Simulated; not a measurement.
# The band structure of Cu₂GeSe₃

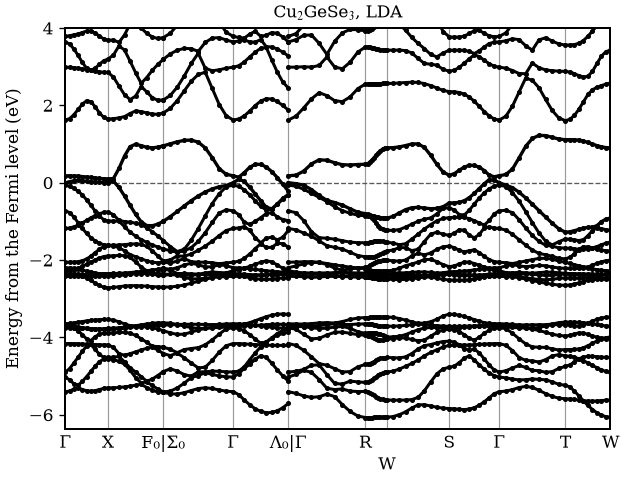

Cu₂GeSe₃, orthorhombic, space group Imm2 (No. 44); a = 3.986 Å, b = 11.725 Å and c = 5.536 Å. The bands below were taken from an LDA calculation by the program (a plane-wave cutoff of 420 eV and 12 × 12 × 12 k-points). Dots are the computed points. Zero is the Fermi level.

There is no gap: two bands pass through the Fermi level on the path. The bands overlap by only 0.31 eV, and LDA tends to make gaps too small, so the real material may have a small gap. The lowest of them runs from −1.28 eV at T to 0.09 eV between Γ and Λ₀ (about 10 % of the way from Γ). Another, higher up, runs from −0.22 eV at Λ₀ to 1.22 eV between T and Γ (about 40 % of the way from T). The run leaves out spin–orbit coupling, which splits some of these bands by up to a few tenths of an eV. The structure is taken as given: this run doesn't tell whether it is the form that the compound takes at room conditions.

Cost of the run (SCF and bands, LDA, Cu2GeSe3, 6 atoms, k-mesh 12×12×12, cutoff 420 eV): 2.6 min of wall time on 4 threads of Arm Neoverse V1, shared host.
